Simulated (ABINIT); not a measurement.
# BN (Qingsongite): G0W0 in ABINIT against the exchange cutoff, part 2 of 2

Aim: move the exchange cutoff of a G0W0 run on BN (Qingsongite) over a wide range.

ABINIT 10.8.3; PBE and many-body steps on it, plane waves. Known limits of the many-body steps: not at the basis limit.

So far. Step 2 (Screening, 8×8×8 mesh, 58 bands, screening to 261.2 eV): Local fields lower ε∞ by 8 %.

## 5. 14.4 Ha

Level of this step: G0W0 on PBE, plane waves, norm-conserving pseudopotentials (ABINIT).

The self-energy is evaluated for the states that the input lists, and the levels follow from it, in one-shot runs by the linearised quasiparticle equation.

File run.abi:

```
acell 3*1.0 Angstrom
rprim 
  -0.000000000000 1.807500000000 1.807500000000
  1.807500000000 0.000000000000 1.807500000000
  1.807500000000 1.807500000000 -0.000000000000
ntypat 2
znucl 5 7
natom 2
typat 1 2
xred 
  0.000000000000 0.000000000000 0.000000000000
  0.250000000000 0.250000000000 0.250000000000
pp_dirpath "pseudos"
pseudos "B.upf, N.upf"
ecut 36
ngkpt 8 8 8
nshiftk 1
shiftk 0 0 0
kptopt 1
chksymbreak 0
istwfk *1
occopt 1
irdwfk 1
optdriver 4
nband 58
gwcalctyp 0
ecutsigx 14.4
symsigma 1
nkptgw 2
kptgw 
  0.0000000000 0.0000000000 0.0000000000
  0.5000000000 0.5000000000 0.0000000000
bdgw 
  2 7
  3 6
ecuteps 9.6
irdscr 1
ppmodel 1
indata_prefix "in"
outdata_prefix "out"
tmpdata_prefix "tmp"
```

On the command line:

```bash
> OMP_NUM_THREADS=1 mpirun -n 8 abinit run.abi > log
```

What it wrote:

```text
.Version 10.8.3 of ABINIT. v10.8.2 released Aug 2026.

 Symmetries : space group F-4 3 m (#216); Bravais cF (face-center cubic)
[... echo of the input left out ...]
== DATASET  1 ==================================================================
-   mpi_nproc: 8, omp_nthreads: 1 (-1 if OMP is not activated)

--- !DatasetInfo
iteration_state: {dtset: 1, }
dimensions: {natom: 2, nkpt: 29, mband: 58, nsppol: 1, nspinor: 1, nspden: 1, mpw: 869, }
cutoff_energies: {ecut:  36.0, pawecutdg:  -1.0, }
[...]
Band     E0 <VxcDFT>   SigX SigC(E0)      Z dSigC/dE  Sig(E)    E-E0       E
[...]
5  12.755 -12.570  -7.387  -4.424   0.854  -0.171 -11.922   0.648  13.403
        6  17.562 -12.696  -6.769  -5.013   0.851  -0.175 -11.918   0.778  18.340

== END DATASET(S) ==============================================================
================================================================================

 -outvars: echo values of variables after computation  --------
           etotal      0.0000000000E+00
            nband          58
             nkpt          29
          spgroup         216
 [... the other variables as echoed above ...]

 Calculation completed.
```

Elapsed: 6.3 s, on 8 MPI ranks of AMD EPYC 7R43, shared host; peak memory 1.1 GiB; 47 s of CPU time.

This step gave:

```
G0W0 gap on the points computed              : 5.909 eV
starting gap on the mesh                     : 4.535 eV
k of the valence top                         : 0, 0, 0
k of the conduction bottom                   : 0.5, 0.5, 0
least direct G0W0 gap on the computed points : 10.85 eV
```

The gap on the mesh goes from 4.53 eV to 5.91 eV, a correction of +1.37 eV.

## 6. 25.2 Ha

Edit run.abi of step 5 so:

```diff
@@ -26,3 +26,3 @@
 gwcalctyp 0
-ecutsigx 14.4
+ecutsigx 25.2
 symsigma 1
```

What it wrote:

```text
.Version 10.8.3 of ABINIT. v10.8.2 released Aug 2026.

 Symmetries : space group F-4 3 m (#216); Bravais cF (face-center cubic)
[... echo of the input left out ...]
== DATASET  1 ==================================================================
-   mpi_nproc: 8, omp_nthreads: 1 (-1 if OMP is not activated)

--- !DatasetInfo
iteration_state: {dtset: 1, }
dimensions: {natom: 2, nkpt: 29, mband: 58, nsppol: 1, nspinor: 1, nspden: 1, mpw: 869, }
cutoff_energies: {ecut:  36.0, pawecutdg:  -1.0, }
[...]
Band     E0 <VxcDFT>   SigX SigC(E0)      Z dSigC/dE  Sig(E)    E-E0       E
[...]
5  12.755 -12.570  -7.394  -4.424   0.854  -0.171 -11.928   0.642  13.397
        6  17.562 -12.696  -6.778  -5.013   0.851  -0.175 -11.926   0.770  18.332

== END DATASET(S) ==============================================================
================================================================================

 -outvars: echo values of variables after computation  --------
           etotal      0.0000000000E+00
            nband          58
             nkpt          29
          spgroup         216
 [... the other variables as echoed above ...]

 Calculation completed.
```

Wall time 6.2 s (8 MPI ranks); peak memory 0.98 GiB.

This step gave:

| Quantity | Value |
| --- | --- |
| G0W0 gap on the points computed | 5.983 eV |
| starting gap on the mesh | 4.535 eV |
| k of the valence top | 0, 0, 0 |
| k of the conduction bottom | 0.5, 0.5, 0 |
| least direct G0W0 gap on the computed points | 10.91 eV |

Against the run before, the gap moves by +0.074 eV.

## 7. 36 Ha

Edit run.abi of step 6 so:

```diff
@@ -26,3 +26,3 @@
 gwcalctyp 0
-ecutsigx 25.2
+ecutsigx 36
 symsigma 1
```

What it wrote:

```text
.Version 10.8.3 of ABINIT. v10.8.2 released Aug 2026.

 Symmetries : space group F-4 3 m (#216); Bravais cF (face-center cubic)
[... echo of the input left out ...]
== DATASET  1 ==================================================================
-   mpi_nproc: 8, omp_nthreads: 1 (-1 if OMP is not activated)

--- !DatasetInfo
iteration_state: {dtset: 1, }
dimensions: {natom: 2, nkpt: 29, mband: 58, nsppol: 1, nspinor: 1, nspden: 1, mpw: 869, }
cutoff_energies: {ecut:  36.0, pawecutdg:  -1.0, }
[...]
Band     E0 <VxcDFT>   SigX SigC(E0)      Z dSigC/dE  Sig(E)    E-E0       E
[...]
5  12.755 -12.570  -7.394  -4.424   0.854  -0.171 -11.928   0.642  13.397
        6  17.562 -12.696  -6.779  -5.013   0.851  -0.175 -11.926   0.770  18.332

== END DATASET(S) ==============================================================
================================================================================

 -outvars: echo values of variables after computation  --------
           etotal      0.0000000000E+00
            nband          58
             nkpt          29
          spgroup         216
 [... the other variables as echoed above ...]

 Calculation completed.
```

The job ended after 6.3 s (8 MPI ranks; peak memory 1.1 GiB; 47 s of CPU time).

This step gave:

- G0W0 gap on the points computed: 5.988 eV
- starting gap on the mesh: 4.535 eV
- k of the valence top: 0, 0, 0
- k of the conduction bottom: 0.5, 0.5, 0
- least direct G0W0 gap on the computed points: 10.92 eV

Against the run before, the gap moves by +0.005 eV.

## 8. Side by side

Times are wall times on 8 MPI ranks of AMD EPYC 7R43, shared host, good to a factor of about two. A run's time includes the screening step that it read.

```tsv
run	mesh	bands	screening cutoff (eV)	DFT gap (eV)	gap on the mesh (eV)	direct (eV)	ε∞ used	time
3.6 Ha	8×8×8	58	261.2	4.535	4.757	9.828	4.31	31 s
7.2 Ha	8×8×8	58	261.2	4.535	5.594	10.553	4.31	30 s
14.4 Ha	8×8×8	58	261.2	4.535	5.909	10.849	4.31	32 s
25.2 Ha	8×8×8	58	261.2	4.535	5.983	10.914	4.31	32 s
36 Ha	8×8×8	58	261.2	4.535	5.988	10.919	4.31	32 s
```

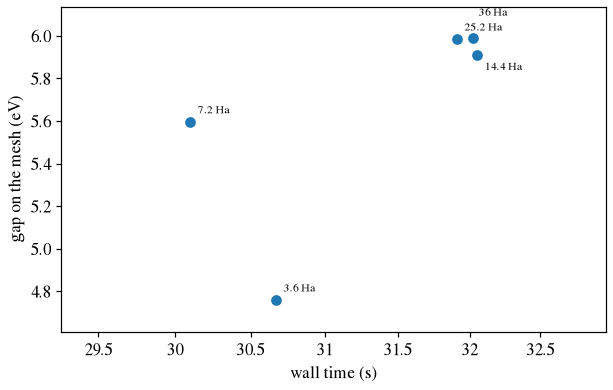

Result against wall time.

## 9. Summary of results

```yaml
3p6_ha: 4.757 eV
7p2_ha: 5.594 eV
14p4_ha: 5.909 eV
25p2_ha: 5.983 eV
36_ha: 5.988 eV
known_limits: not at the basis limit
```

**Reading.** The setting moved: exchange cutoff. From 3.6 Ha to 36 Ha the gap moves by +1.23 eV. It holds to 0.03 eV from 25.2 Ha on. Bands and screening cutoff are coupled, so a series along one setting does not show full convergence. Below the screening cutoff the correlation part is cut too. Bands and cutoff are finite, so the gap is not at the basis limit. The miss can reach some tenths of an eV and take either sign; the mesh is an error of its own. In the G0W0 runs levels were corrected at 2 k points alone, so a gap called «on the mesh» is the least over those, and an edge elsewhere would be missed.

[Paths, hosts, dates, memory and timing lines, banners, echoed tables and standing remarks are left out of the program output.]

[Logs are printed without paths, hosts, clocks, repeated set-up lines and the standing remarks that a program may print on its own settings, such as how far it seeks lower states.]

[Runs of the session that timed out or met a known fault of the program may be left out.]

[Hosts, paths, dates, database ids (printed as entryN), source tags and the programs' standing remarks are cut or masked in the printed files.]

[G0W0 gaps are taken among the corrected bands and points alone; a level outside them can change the order at an edge.]

[Where the unnamed code stands beside ABINIT at settings called matched, ABINIT's density can come from a denser mesh and the files from another edition; pairs whose starting gaps differed by over 0.03 eV were left out, so agreement reads better than it is.]
